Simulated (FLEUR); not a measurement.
## Energy of Mo along an even scaling of the cell

System: Mo (Im-3m, 1 atom in the cell).
Method: Kohn-Sham DFT of a periodic cell, RPBE, all-electron, no spin polarisation (FLEUR MaX-R8.1 (later development tree)).

The 5 runs differ only in the geometry, by an even scaling of the cell at fixed fractional positions. The structure derives from a Materials Project entry.

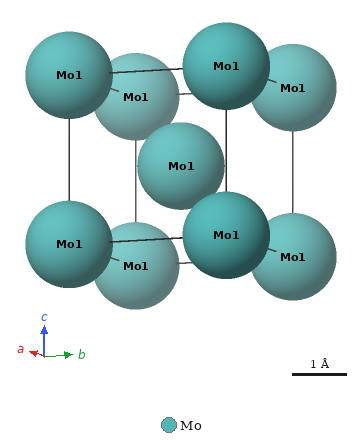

Figure 1. The structure of run 3 (spheres-only view of the cell 2 times as large as that of the calculation, set on its symmetry axes, seen at an oblique angle; atoms are numbered from 1 in the order of the input).

**Input of run 3**
```
<?xml version="1.0" encoding="UTF-8" standalone="no"?>
<fleurInput fleurInputVersion="0.39">
   <comment>
      Mo                                                                                                  
   </comment>
   <calculationSetup>
      <cutoffs Kmax="4.17" Gmax="12.9" GmaxXC="12.9" numbands="0"/>
      <scfLoop itmax="60" minDistance="0.00001" maxIterBroyd="15" imix="Anderson" alpha="0.05" precondParam="0.0" spinf="2.0" sdNocoIR="T"/>
      <coreElectrons ctail="T" frcor="F" kcrel="0" coretail_lmax="0"/>
      <xcFunctional name="Rpbe" relativisticCorrections="F"/>
      <magnetism jspins="1"/>
      <soc l_soc="F" theta="0.0" phi="0.0" spav="F"/>
      <expertModes spex="0" secvar="F"/>
      <geometryOptimization l_f="F" forcealpha="1.0" forcemix="BFGS" epsdisp="0.00001" epsforce="0.00001"/>
      <ldaU l_linMix="F" mixParam="0.05" spinf="1.0"/>
   </calculationSetup>
   <cell>
      <bzIntegration valenceElectrons="14.0" mode="hist" fermiSmearingEnergy="0.00183747">
         <kPointListSelection listName="default-1"/>
         <!-- k-points included here -->
         <xi:include xmlns:xi="http://www.w3.org/2001/XInclude" href="kpts.xml"> </xi:include>
      </bzIntegration>
      <!-- symmetry operations included here -->
      <xi:include xmlns:xi="http://www.w3.org/2001/XInclude" href="sym.xml"> </xi:include>
      <bulkLattice scale="1.0000000000">
         <bravaisMatrix>
            <row-1>   -2.9929651905752968     2.9929651905752968     2.9929651905752968</row-1>
            <row-2>    2.9929651905752968    -2.9929651905752968     2.9929651905752968</row-2>
            <row-3>    2.9929651905752968     2.9929651905752968    -2.9929651905752968</row-3>
         </bravaisMatrix>
      </bulkLattice>
   </cell>
   <atomSpecies>
      <species name="Molybdenum (Mo)" element="Mo" atomicNumber="42">
         <mtSphere radius="2.35" gridPoints="793" logIncrement="0.016"/>
         <atomicCutoffs lmax="10" lnonsphr="8"/>
         <electronConfig flipSpins="F">
            <coreConfig>(1s1/2) (2s1/2) (2p1/2) (2p3/2) (3s1/2) (3p1/2) (3p3/2) (3d3/2) (3d5/2)</coreConfig>
            <valenceConfig>(4s1/2) (4p1/2) (4p3/2) (5s1/2) (4d3/2) (4d5/2)</valenceConfig>
            <stateOccupation state="(5s1/2)" spinUp="0.500000" spinDown="0.500000"/>
            <stateOccupation state="(4d3/2)" spinUp="1.000000" spinDown="1.000000"/>
            <stateOccupation state="(4d5/2)" spinUp="1.500000" spinDown="1.500000"/>
         </electronConfig>
         <energyParameters s="5" p="5" d="4" f="4"/>
         <lo type="SCLO" l="0" n="4" eDeriv="0"/>
         <lo type="SCLO" l="1" n="4" eDeriv="0"/>
         <lo type="SCLO" l="1" n="4" eDeriv="1"/>
         <lo type="SCLO" l="2" n="4" eDeriv="2"/>
         <lo type="SCLO" l="3" n="4" eDeriv="2"/>
      </species>
   </atomSpecies>
   <atomGroups>
      <atomGroup species="Molybdenum (Mo)">
         <relPos label="                   1">.0000000000 .0000000000 .0000000000</relPos>
         <force calculate="T" relaxXYZ="TTT"/>
      </atomGroup>
   </atomGroups>
   <output dos="F" band="F" slice="F">
      <checks vchk="F" cdinf="F"/>
      <bandDOS minEnergy="-.5*Htr" maxEnergy="0.5*Htr" sigma="0.015" storeEVData="T"/>
      <vacuumDOS vacdos="F" integ="F" star="F" nstars="0" locx1="0.0" locy1="0.0" locx2="0.0" locy2="0.0" nstm="0" tworkf="0.0"/>
      <unfoldingBand unfoldBand="F" supercellX="1" supercellY="1" supercellZ="1"/>
      <plotting iplot="0" polar="F">
         <plot TwoD="T" vec1="  1.0  0.0  0.0" vec2="  0.0  1.0  0.0" vec3="  0.0  0.0  1.0" zero="  0.0  0.0  0.0" file="plot"/>
      </plotting>
      <chargeDensitySlicing numkpt="0" minEigenval="0.0" maxEigenval="0.0" nnne="0" pallst="F"/>
      <specialOutput eonly="F"/>
      <moessbauerParams electricFieldGradient="T" isomerShift="T" coreHyperfine="T" valenceHyperfine="T"/>
      <magneticCircularDichroism mcd="F" energyLo="-10.0" energyUp="0.0"/>
   </output>
  <!-- We include the file relax.xml here to enable relaxations (see documentation) -->
  <xi:include xmlns:xi="http://www.w3.org/2001/XInclude" href="relax.xml"> <xi:fallback/> </xi:include>
</fleurInput>
```

Command:
```bash
inpgen -f crystal.txt -profile fastHighL; fleur_MPI
```

Lattice vectors (Å) and fractional positions of run 3:
```
  -1.583809    1.583809    1.583809
   1.583809   -1.583809    1.583809
   1.583809    1.583809   -1.583809
Mo  0.000000  0.000000  0.000000
```

Run 4 has the same physical settings and fractional positions; its lattice vectors (Å) are:
```
  -1.604651    1.604651    1.604651
   1.604651   -1.604651    1.604651
   1.604651    1.604651   -1.604651
```

**Results, with one run withheld**

| run | volume per atom (Å³) | free energy per atom, from the lowest run given (meV) |
| --- | --- | --- |
| 1 | 14.938 | 60.19 |
| 2 | 15.256 | 27.90 |
| 3 | 15.892 | 0.00 |
| 4 | 16.527 | ? |
| 5 | 16.845 | 32.66 |

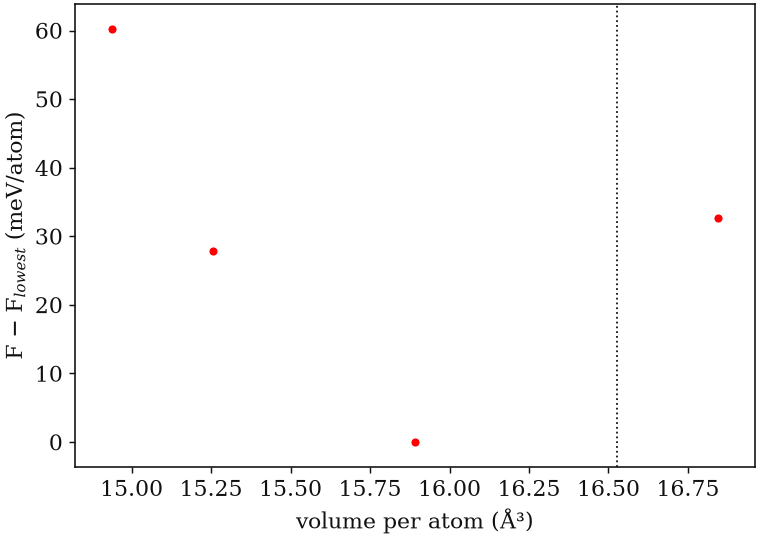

Figure 2. Free energy per atom of the runs given; the dotted line marks run 4.

Fit the runs given and predict run 4.

A quadratic polynomial in V^(−2/3) (the Birch–Murnaghan form), fitted to the 4 runs given, misses them by at most 0.06 meV per atom. With x = V^(−2/3) − 0.15945 Å⁻², it reads F = 3.5272 + 4277.3 x + 1.1393e+06 x² (meV per atom). At run 4 it gives 13.06 meV per atom, and the run itself gives 13.16. The fit has its minimum at 15.987 Å³ per atom, where V d²F/dV² gives 252 GPa: the bulk modulus at this level, since symmetry fixes the shape and the positions.

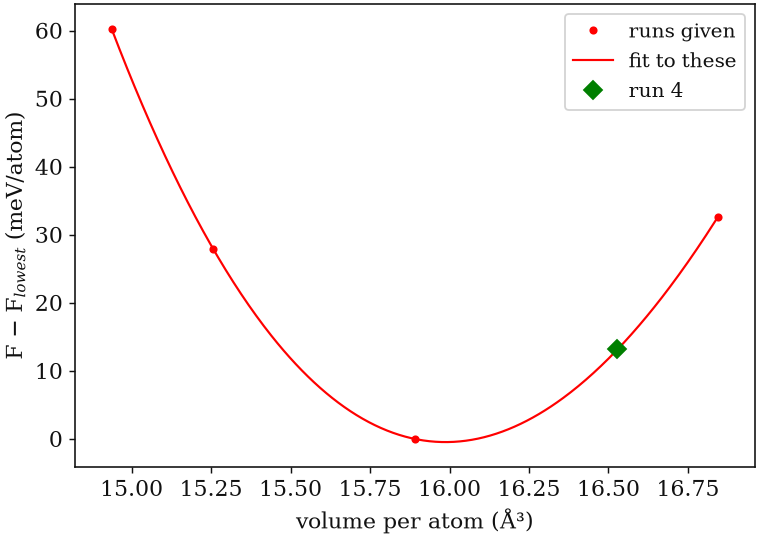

Figure 3. The fit and the withheld run.

**Output (run 4)**
```
Welcome to FLEUR        (www.flapw.de)
      MaX-Release 8.1          (www.max-centre.eu)

 ========== k-point set info ==========
 Selected k-point list: default-1
 k-point list type: mesh
 12 x 12 x 12
 Number of k points: 72

 ------------Calculation Setup---------------------------
 Number of MPI-tasks      :            1
 Number of PE/node        :            1
 Number of OMP-threads    :            1
 Most efficient MPI parallelization for:
           1           2           3           4           6           8           9          12          18          24          36          72
 Additional eigenvalue parallelization possible
 Number of basis functions:          183
 Approximate size of matrices (H+S) per k-point:         0.000 GB
 --------------------------------------------------------

 Iteration:     1   Distance:      17.22700180 me/bohr^3

 Iteration:     2   Distance:      15.74242128 me/bohr^3

 Iteration:     3   Distance:       6.24977888 me/bohr^3

 Iteration:     4   Distance:       2.76358270 me/bohr^3

 Iteration:     5   Distance:       1.28306917 me/bohr^3

 Iteration:     6   Distance:       0.90198995 me/bohr^3

 Iteration:     7   Distance:       0.09622757 me/bohr^3

 Iteration:     8   Distance:       0.02517070 me/bohr^3

 Iteration:     9   Distance:       0.01126233 me/bohr^3

 Iteration:    10   Distance:       0.00122687 me/bohr^3

 Iteration:    11   Distance:       0.00182685 me/bohr^3

 Iteration:    12   Distance:       0.00008600 me/bohr^3

 Iteration:    13   Distance:       0.00007353 me/bohr^3

 Iteration:    14   Distance:       0.00000246 me/bohr^3

 ********************************************************************
 Run finished successfully
 Stop message:
   all done
 ********************************************************************
```

Time and hardware: 5 timed runs behind this (RPBE equation of state) took 9.8 to 11 s of wall time each (median 10 s), on one thread of Arm Neoverse V2. The hosts were shared, so the times are rough.
